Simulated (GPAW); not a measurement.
# Near-edge structure at the Sn K edge of SnPbS2 (R-3m), part 2 of 2

What does one-electron theory with a core hole give for the Sn K edge of SnPbS2 (R-3m)?

GPAW 26.7.0; X-ray absorption from dipole matrix elements to empty bands, plane-wave PAW LDA.

So far. Step 2 (Ground state of the crystal): The mesh shows a gap of only 0.10 eV, so the system is treated as a metal and the core electron is put at the Fermi level (neutral cell).

## (4) Spectrum with XCH, Sn atom 2

The holes are 7.3 Å apart. In GPAW the data set carries the hole's charge, so charge=0 means a charged cell and charge=-1 a neutral one. The excited electron is kept in the cell, where it fills the lowest empty states and screens the hole. After the field has converged, empty bands are computed with the density fixed and the dipole matrix elements are summed.

The absorber has 6 S at 2.93 Å (octahedral, site symmetry -3m).

Contents of xas.py:

```python
import numpy as np
from ase import Atoms
from ase.parallel import parprint, paropen
from gpaw import GPAW, PW, FermiDirac, Mixer, MixerDif, setup_paths
from gpaw.test import gen
setup_paths.insert(0, '.')
gen('Sn', name='fch1s', xcname='LDA', corehole=(1, 0, 1), write_xml=True)
from gpaw.mpi import world
world.barrier()

atoms = Atoms('Pb3Sn3S6',
    cell=[[0, 7.2622701, 0],
     [6.28931039, 3.63113505, 0],
     [-2.0964368, -1.21037835, -6.85332013]],
    scaled_positions=[[0, 0, 0],
     [0.33333333, 0.33333333, 0],
     [0.66666667, 0.66666667, 0],
     [0, 0.5, 0.5],
     [0.33333333, 0.83333333, 0.5],
     [0.66666667, 0.16666667, 0.5],
     [0, 0.247208, 0.741624],
     [0.33333333, 0.58054133, 0.741624],
     [0.66666667, 0.91387467, 0.741624],
     [0, 0.752792, 0.258376],
     [0.33333333, 0.08612533, 0.258376],
     [0.66666667, 0.41945867, 0.258376]],
    pbc=True)
atoms.calc = calc = GPAW(legacy_gpaw=True, mode=PW(430, force_complex_dtype=True), xc='LDA', setups={3: 'fch1s'},
    kpts={'size': (3, 3, 3), 'gamma': True}, occupations=FermiDirac(0.1),
    charge=-1, mixer=Mixer(0.1, 5, 50), maxiter=150,
    convergence={'density': 0.0001, 'eigenstates': 1e-6}, txt='scf.txt')
energy = atoms.get_potential_energy() + calc.get_reference_energy()
ef = calc.get_fermi_level()
out = dict(energy=energy, fermi=ef, forces=atoms.get_forces().tolist())
parprint(f'all-electron energy {energy:.4f} eV, Fermi level {ef:.4f} eV')
ev = np.array([[calc.get_eigenvalues(k, s) for k in range(len(calc.get_ibz_k_points()))] for s in range(calc.get_number_of_spins())])
out['homo'], out['lumo'], out['counts'] = ev[ev < ef].max(), ev[ev > ef].min(), sorted(set((ev < ef).sum((0, 2)).tolist()))
out['filled'] = (ev[:, 0] < ef).sum(1).tolist()

from ase.units import Ha
from gpaw.xas import dipole_matrix_elements
nb = int(calc.get_number_of_electrons() / 2) + 189
top, nb = nb, nb + 8 + nb // 12
nscf = calc.fixed_density(kpts={'size': (3, 3, 3), 'gamma': True}, nbands=nb,
    convergence={'bands': top, 'eigenstates': 1e-5}, maxiter=60, txt='nscf.txt')
cell = atoms.cell.array
ops = [cell.T @ U.T @ np.linalg.inv(cell.T) for U in nscf.wfs.kd.symmetry.op_scc]
E = np.arange(-6, 34, 0.1)
fwhm = np.interp(E, [4, 25], [8.49, 8.49])
Y, X, zero, highest = 0, 0, 1e9, 1e9
for spin in range(nscf.get_number_of_spins()):
    wfs = nscf.wfs
    A = dipole_matrix_elements(wfs.setups[3])
    eps = np.zeros((wfs.kd.nibzkpts, nb))
    d = np.zeros((3, A.shape[1], wfs.kd.nibzkpts, nb), complex)
    for kpt in wfs.kpt_u:
        if kpt.s == spin and 3 in kpt.P_ani:
            eps[kpt.k] = kpt.eps_n * Ha
            d[:, :, kpt.k] = (kpt.weight * wfs.nspins / 2) ** 0.5 * np.inner(A, kpt.P_ani[3])
    world.sum(eps)
    world.sum(d)
    T = np.einsum('amkn,bmkn->abkn', d, d.conj()).real
    T = sum(np.einsum('ai,ijkn,bj->abkn', R, T, R) for R in ops) / len(ops)
    empty = eps > ef
    zero, highest = min(zero, eps[empty].min()), min(highest, eps[:, top - 1].min())
    lines = [(eps, T, empty)] if spin == 0 else lines + [(eps, T, empty)]
for eps, T, empty in lines:
    f = np.einsum('aakn->akn', T).reshape(3, -1)
    x = eps.ravel() - zero
    w = np.interp(x, E, fwhm) / 2.35482
    g = np.exp(-0.5 * ((E[:, None] - x) / w) ** 2) / (w * (2 * np.pi) ** 0.5)
    Y = Y + (f * empty.ravel()) @ g.T
    X = X + (f * ~empty.ravel()) @ g.T
out.update(E=E.round(2).tolist(), xas=Y.tolist(), xes=X.tolist(), zero=zero, valid=highest - zero, nk=len(eps), nb=nb)
for i in range(0, len(E), 10):
    parprint(f'{E[i]:7.2f}', *(f'{v:10.3e}' for v in Y[:, i]))
import json
with paropen('out.json', 'w') as f:
    json.dump(out, f)
```

The run is started by

```sh
$ OMP_NUM_THREADS=1 mpirun -n 2 gpaw python xas.py
```

Numbers of over 12 decimals in the logs are rounded to 6 here.

Log:

```text
Input parameters:
  charge: -1
  convergence: {density: 0.0001,
                eigenstates: 1e-06}
  kpts: {gamma: True,
         size: (3, 3, 3)}
  maxiter: 150
  mixer: {backend: pulay,
          beta: 0.1,
          method: separate,
          nmaxold: 5,
          weight: 50}
  mode: {ecut: 430.0,
         force_complex_dtype: True,
         name: pw}
  occupations: {fixmagmom: False,
                name: fermi-dirac,
                width: 0.1}
  setups: {3: fch1s}

Initialize ...

[... PAW data sets ...]

Reference energy: -2240192.547264  # eV

Spin-paired calculation

[... convergence settings ...]
Symmetries present (total): 2
  [... symmetry matrices ...]

27 k-points: 3 x 3 x 3 Monkhorst-Pack grid
14 k-points in the irreducible part of the Brillouin zone
       k-points in crystal coordinates                weights
   0:     0.00000000    0.00000000    0.00000000          1/27
   1:     0.00000000    0.00000000    0.33333333          2/27
   2:     0.00000000    0.33333333   -0.33333333          2/27
   3:     0.00000000    0.33333333    0.00000000          2/27
   4:     0.00000000    0.33333333    0.33333333          2/27
   5:     0.33333333   -0.33333333   -0.33333333          2/27
   6:     0.33333333   -0.33333333    0.00000000          2/27
   7:     0.33333333   -0.33333333    0.33333333          2/27
   8:     0.33333333    0.00000000   -0.33333333          2/27
   9:     0.33333333    0.00000000    0.00000000          2/27
          ...
  13:     0.33333333    0.33333333    0.33333333          2/27

Wave functions: Plane wave expansion
  Cutoff energy: 430.000 eV
  Number of coefficients (min, max): 6332, 6381
  Pulay-stress correction: 0.000000 eV/Ang^3 (de/decut=0.000000)
  Using FFTW library
  Wavefunction extrapolation:
    Improved wavefunction reuse through dual PAW basis

Occupation numbers: Fermi-Dirac:
  width: 0.1000  # eV

Eigensolver
   Davidson(niter=2)

Densities:
  Coarse grid: 35*35*35 grid
  Fine grid: 70*70*70 grid
  Total Charge: 0.000000

Density mixing:
  Method: separate
  Backend: pulay
  Linear mixing parameter: 0.1
  old densities: 5
  Width of damping distribution: 1.1
  Damping of long wavelength oscillations: 50

[... Hamiltonian set-up ...]
Number of atoms: 12
Number of atomic orbitals: 78
Number of bands in calculation: 77
Number of valence electrons: 121
Bands to converge: occupied

... initialized

Initializing position-dependent things.

Density initialized from atomic densities
Creating initial wave functions:
  77 bands from LCAO basis set

                      Pb

              Pb
                S
       Pb
         SSn       SSn
                      S

             Sn

       S

Atomic positions and initial magnetic moments

Positions:
   0 Pb     0.000000    0.000000    0.000000    ( 0.0000,  0.0000,  0.0000)
   1 Pb     2.096437    3.631135    0.000000    ( 0.0000,  0.0000,  0.0000)
   2 Pb     4.192874    7.262270    0.000000    ( 0.0000,  0.0000,  0.0000)
   3 Sn     2.096437    1.210378   -3.426660    ( 0.0000,  0.0000,  0.0000)
   4 Sn     4.192874    4.841513   -3.426660    ( 0.0000,  0.0000,  0.0000)
   5 Sn     0.000000    4.841513   -3.426660    ( 0.0000,  0.0000,  0.0000)
   6 S     -0.000000    0.000000   -5.082587    ( 0.0000,  0.0000,  0.0000)
   7 S      2.096437    3.631135   -5.082587    ( 0.0000,  0.0000,  0.0000)
   8 S      4.192874    7.262270   -5.082587    ( 0.0000,  0.0000,  0.0000)
   9 S      4.192874    2.420757   -1.770733    ( 0.0000,  0.0000,  0.0000)
  10 S     -0.000000    2.420757   -1.770733    ( 0.0000,  0.0000,  0.0000)
  11 S      2.096437    6.051892   -1.770733    ( 0.0000,  0.0000,  0.0000)

Unit cell:
           periodic     x           y           z      points  spacing
  1. axis:    yes    0.000000    7.262270    0.000000    35     0.1797
  2. axis:    yes    6.289310    3.631135    0.000000    35     0.1718
  3. axis:    yes   -2.096437   -1.210378   -6.853320    35     0.1958

  Lengths:   7.262270   7.262270   7.268291
  Angles:  109.454440  99.586045  60.000000

Effective grid spacing dv^(1/3) = 0.1940

iter:   1   -72.530620
iter:   2   -70.413522   -1.24  -1.18
iter:   3   -68.749985   -1.38  -1.31
iter:   4   -68.651041   -2.54  -1.60
iter:   5   -68.593821   -2.78  -1.72
iter:   6   -68.552837   -2.88  -1.90
iter:   7   -68.548886c  -4.18  -2.39
iter:   8   -68.548735c  -4.93  -2.96
iter:   9   -68.548259c  -5.14  -3.03
iter:  10   -68.548246c  -5.50  -3.30
iter:  11   -68.548235c  -6.20c -3.48
iter:  12   -68.548181c  -6.28c -3.59
iter:  13   -68.548195c  -6.85c -3.90
iter:  14   -68.548191c  -6.90c -4.18c

Converged after 14 iterations.

Dipole moment: (0.000000, 0.000000, 0.000000) |e|*Ang

Energy contributions relative to reference atoms: (reference = -2240192.547264)

Kinetic:        +57.713903
Potential:      -68.245621
External:        +0.000000
XC:             -58.495073
Entropy (-ST):   -0.140043
Local:           +0.548622
SIC:             +0.000000
--------------------------
Free energy:    -68.618213
Extrapolated:   -68.548191

Showing only first 2 kpts
 Kpt  Band  Eigenvalues  Occupancy
  0    58      4.70224    2.00000
  0    59      5.46220    1.99912
  0    60      5.66023    1.99362
  0    61      6.39926    0.32334

  1    58      4.67830    2.00000
  1    59      4.80170    2.00000
  1    60      6.51253    0.11699
[...]
Fermi level: 6.23467

No gap
No difference between direct/indirect transitions

Forces in eV/Ang:
  0 Pb    0.00000    0.00000    0.00000
  1 Pb    0.02473   -0.04284    0.00000
  2 Pb   -0.02473    0.04284   -0.00000
  3 Sn    0.00000    0.00000    0.00000
  4 Sn    0.00893   -0.01547   -0.00000
  5 Sn   -0.00893    0.01547    0.00000
  6 S     0.20044    0.11572    0.08282
  7 S    -0.01244   -0.27496    0.16245
  8 S    -0.24434    0.12670    0.16245
  9 S    -0.20044   -0.11572   -0.08282
 10 S     0.24434   -0.12670   -0.16245
 11 S     0.01244    0.27496   -0.16245
Scalar-relativistic atomic LDA calculation for Sn (Tin, Z=50)
Core hole in 1s state (1s occupation: 1.0)
750 radial gridpoints.
|------------------------------------------------|
|------------------------------------------------|
[... the atom generator's iteration count ...]

Energy contributions:
-------------------------
Kinetic:    +5276.056261
XC:          -143.890541
Potential: -10225.661103
-------------------------
Total:      -5093.495383

state      eigenvalue         ekin         rmax
-----------------------------------------------
1s^1.0 : -1088.196241  1367.904766        0.019
2s^2.0 :  -167.334963   290.036643        0.105
2p^6.0 :  -152.111082   277.465433        0.083
3s^2.0 :   -33.069662    83.401320        0.303
3p^6.0 :   -27.833859    78.099019        0.294
3d^10.0:   -19.332510    71.560928        0.244
4s^2.0 :    -5.688765    22.953194        0.727
4p^6.0 :    -4.044466    19.741147        0.763
4d^10.0:    -1.556882    13.630167        0.846
5s^2.0 :    -0.761474     3.525616        1.879
5p^2.0 :    -0.450294     2.286700        2.241
-----------------------------------------------
(units: Bohr and Hartree)

Generating PAW setup
Kinetic energy of the core from tauc = 5260.686108730145
Cutoffs:
rc(s)=2.270
rc(p)=2.400
rc(d)=2.240
rc(vbar)=2.250
rc(comp)=2.260
rc(nct)=2.400

Kinetic energy of the core states: 5128.129960
Charge: 1.0
Core electrons: 35.0
Valence electrons: 14.0
Pseudo-core charge: 0.221958
Shape function alpha=1.958
Pseudo-electron charge 6.372038
state    eigenvalue         norm
--------------------------------
5s(2) :    -0.761474     1.228420
*s    :     0.238526
5p(2) :    -0.450294     1.048618
*p    :     0.549706
4d(10):    -1.556882     0.159600
*d    :    -0.556882
--------------------------------

Diagonalizing with gridspacing h=0.050

state   all-electron     PAW
-------------------------------
5s:      -0.761474    -0.762236
5p:      -0.450294    -0.451667
4d:      -1.556882    -1.557625
*f:                   -0.025424
-------------------------------
all-electron energy -2240261.0955 eV, Fermi level 6.2347 eV
[...]
31.00  1.511e-08  1.512e-08  1.528e-08
  32.00  1.480e-08  1.481e-08  1.472e-08
  33.00  1.428e-08  1.429e-08  1.398e-08
```

Elapsed: 7.1 min, on 2 MPI ranks of Arm Neoverse V2, shared host; peak memory 0.7 GiB.

The Sn K spectrum, Sn atom 2, excited-electron core hole (neutral cell) (energy from the lowest empty level; intensity scaled to a mean of 1 over the first 20 eV; polarised curves are means over the symmetry-equivalent atoms):

```csv
E (eV),isotropic,ε ⊥ c,ε ∥ c
-2.0,0.93,0.92,0.95
-0.5,1.25,1.24,1.26
1.0,1.45,1.44,1.45
2.5,1.47,1.47,1.46
4.0,1.33,1.34,1.32
5.5,1.13,1.14,1.13
7.0,0.95,0.95,0.96
8.5,0.85,0.85,0.86
10.0,0.82,0.81,0.83
11.5,0.83,0.83,0.84
13.0,0.85,0.85,0.86
14.5,0.86,0.86,0.86
16.0,0.84,0.85,0.84
17.5,0.81,0.82,0.80
19.0,0.79,0.80,0.78
20.5,0.80,0.80,0.79
22.0,0.83,0.83,0.83
23.5,0.87,0.87,0.87
25.0,0.90,0.90,0.91
26.5,0.92,0.91,0.94
28.0,0.92,0.90,0.94
29.5,0.91,0.90,0.92
31.0,0.89,0.88,0.89
```

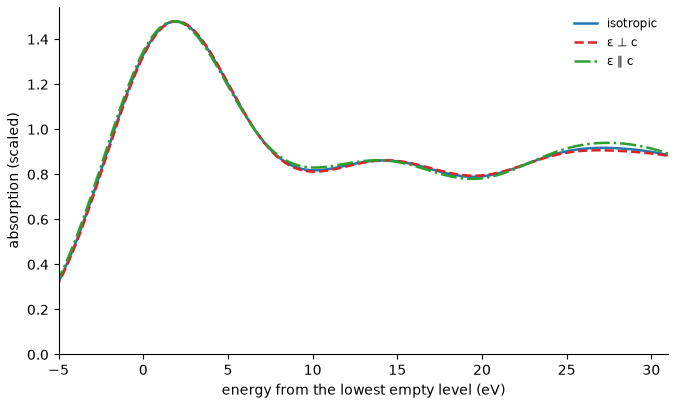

The Sn K edge, Sn atom 2, excited-electron core hole (neutral cell): main maxima at 2.0 and 14.2 eV.

Main maxima below 27 eV (height): 2.0 eV (1.48) and 14.2 eV (0.86). A K edge sees empty p states on the absorber.

The energy difference (zero at 29257 eV) isn't read as a photon energy: for so heavy an absorber the terms left out (the hole's spin, the functional's error) amount to tens of eV or more.

## (5) Results

```
absorber and edge             : Sn K, atom 2 of the ground-state input (counted from 1)
surroundings                  : 6 S at 2.93 Å (octahedral, site symmetry -3m)
highest intensity below 24 eV : 2.0 eV above the zero, height 1.48
```

The Sn K edge of atom 2, with 6 S at 2.93 Å (octahedral, site symmetry -3m), has its highest intensity of the first 24 eV at 2.0 eV above the zero, 1.5 times the mean level of the first 20 eV (Gaussian full width 8.49 eV). 1 further run of this session is left out of this account as redundant. The script folds with a Gaussian, whereas the core hole's own line is a Lorentzian, so the onset is too steep and the first peak too high. The unit cell's mesh shows no gap over 0.35 eV. That is right for a metallic compound; for a small-gap or correlated insulator it would be the fault of the functional or of the assumed magnetic order, and the hole would be screened too well. The structure is a computed Materials Project entry and may be a hypothetical form.

[Banner, clock and machine lines of the logs are left out without a mark of their own.]

[Logs are printed without paths, hosts, clocks, repeated set-up lines and the standing remarks that a program may print on its own settings, such as how far it seeks lower states.]

[Hosts, paths, dates, database ids (printed as entryN), source tags and the programs' standing remarks are cut or masked in the printed files.]

[Lists of maxima count a maximum above −3 eV only where it reaches 4 % of the highest in the window and stands out from its surroundings by 2 % of it (1.5 % where it reaches 55 %); shoulders and weaker maxima are passed over, and of the rest the first, up to two pre-edge ones and the few strongest are named.]
